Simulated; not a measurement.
# Magnetic order in a calculation of EuIn₂Au

EuIn₂Au in the orthorhombic space group Cmcm. Collinear spins, PBE+U. Red arrows stand for moments up, blue ones for moments down; the arrows' direction in space is only a way to draw them. Other atoms are drawn small. Thin lines mark a cell that repeats in the calculation.

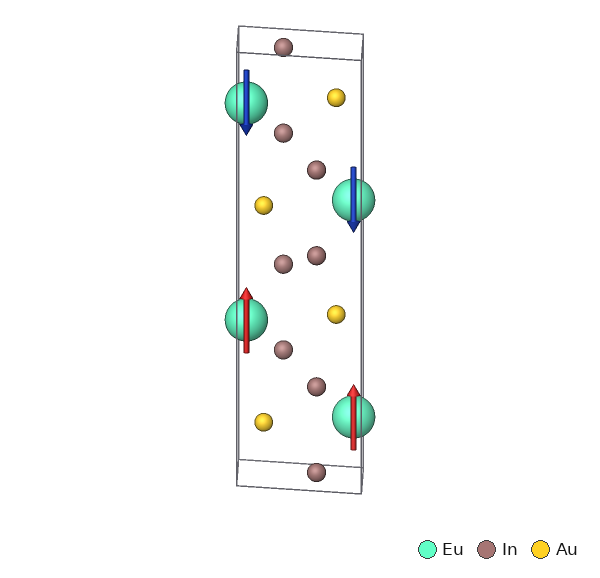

The Eu atoms carry 6.92 μB each, as the program attributes them to the atoms. Counted once each, as many moments point up as down, so the order is antiferromagnetic. Seen from any one Eu atom, of the 2 Eu at 4.12 Å, 1 is parallel and 1 antiparallel; both Eu at 4.68 Å are parallel; of the 4 Eu at 5.87 Å, 2 are parallel and 2 antiparallel. One run doesn't tell whether another order has a lower energy.

Cost of the run (SCF, PBE+U, spin-polarised, EuIn2Au, 16 atoms, k-mesh 10×10×3, cutoff 420 eV): 3.1 min of wall time on 4 threads of Intel Xeon Platinum 8259CL at 2.50GHz (Skylake/Cascade Lake), shared host.
